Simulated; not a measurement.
# Single-point calculation of C4B2

System: C4B2.
Method: RKS BHLYP-D4/def2-TZVP.

The geometry comes from this level: r2SCAN-D4/def2-SVP.

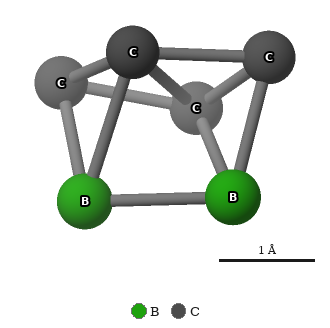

*The structure (ball-and-stick view, seen at a tilt).*

Bond lengths as drawn: B–B 1.59 Å, B–C 1.53 to 1.69 Å and C–C 1.46 to 1.70 Å.

Input file
```yaml
crystal:
  periodic: [false, false, false]
  atoms:
    - {symbol: B, position_ang: [-1.200319, 0.183734, 0.173837]}
    - {symbol: B, position_ang: [-0.415897, -1.113856, -0.301832]}
    - {symbol: C, position_ang: [-0.148947, 1.296730, 0.117198]}
    - {symbol: C, position_ang: [0.367461, 0.297842, -0.815497]}
    - {symbol: C, position_ang: [1.056018, -0.774739, -0.045364]}
    - {symbol: C, position_ang: [0.341704, 0.110278, 0.871659]}
basis:
  gaussian: {orbitals: def2-TZVP, initial_orbitals: start.molden}
hamiltonian: {xc: {name: BHLYP}, dispersion: d4}
scf: {omitted_lower_state_checks: [starts]}
output: {orbitals: {seedname: orbitals}}
```

Launch command:
```bash
dft run in.yaml --threads 4 --pin off --events-out ev --progress --plain --max-ram 3916MiB
```

What the program printed
```
Functional definition: BHLYP
  name "BHLYP"
  cite "Becke, J. Chem. Phys. 98, 1372 (1993) doi:10.1063/1.464304"
  cite "Becke, Phys. Rev. A 38, 3098 (1988) doi:10.1103/PhysRevA.38.3098"
  cite "Lee, Yang & Parr, Phys. Rev. B 37, 785 (1988) doi:10.1103/PhysRevB.37.785"
  parameter a = 0.5
  exchange = (1 - a)*b88_x + a*exact_x
  correlation = lyp_c
these checks for a lower state are left out or cut short: starts
1302 factors; their error is unknown
mean field evaluation 1: about -5485.7352 eV, gradient 6.1e0 eV
mean field evaluation 2: about -5485.8138 eV, gradient 1.1e-1 eV
mean field evaluation 4: about -5485.8522 eV, gradient 6.4e-4 eV
mean field -5485.85217249 eV, -201.6013488947 hartree, gradient 2.1e-5 eV, S^2 0.000000; 0 other end points of the search recorded, 0 dependent functions left out
reference -5485.85232806 eV, -201.6013546118 hartree; 17, 17 occupied and 169, 169 virtual orbitals, 1302 factors
Total energy: -5486.05340266 eV, -201.6087439670 hartree
Checks for a lower state left out: starts
```

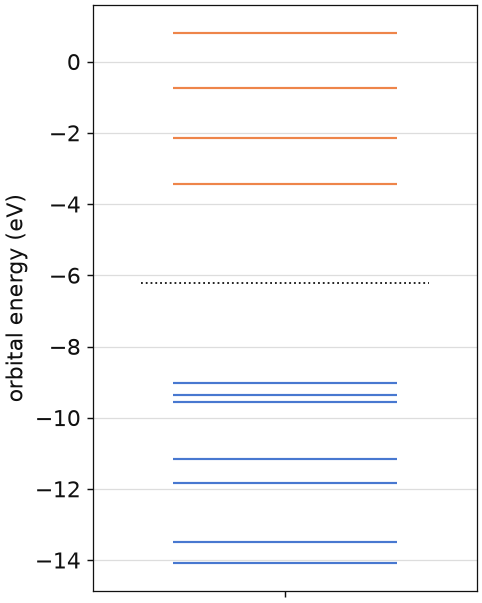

*Orbital energies near the frontier; the dotted line parts filled from empty levels, and levels within 0.02 eV of each other stand side by side.*

Highest filled −9.01 eV, lowest empty −3.42 eV, 5.59 eV apart.

Results in brief

| quantity | value |
| --- | --- |
| outcome | converged |
| total energy | −5486.0534 eV |
| mean-field energy | −5485.8523 eV |
| dispersion energy | −0.2011 eV |
| SCF solution under orbital rotations | stable |
| HOMO | −9.01 eV |
| LUMO | −3.42 eV |
| hardware | 4 threads of Arm Neoverse V2, 23 GiB of memory available, shared host |
| wall time | 1.6 s (CPU time 5.9 s) |
| peak memory | 0.35 GiB |
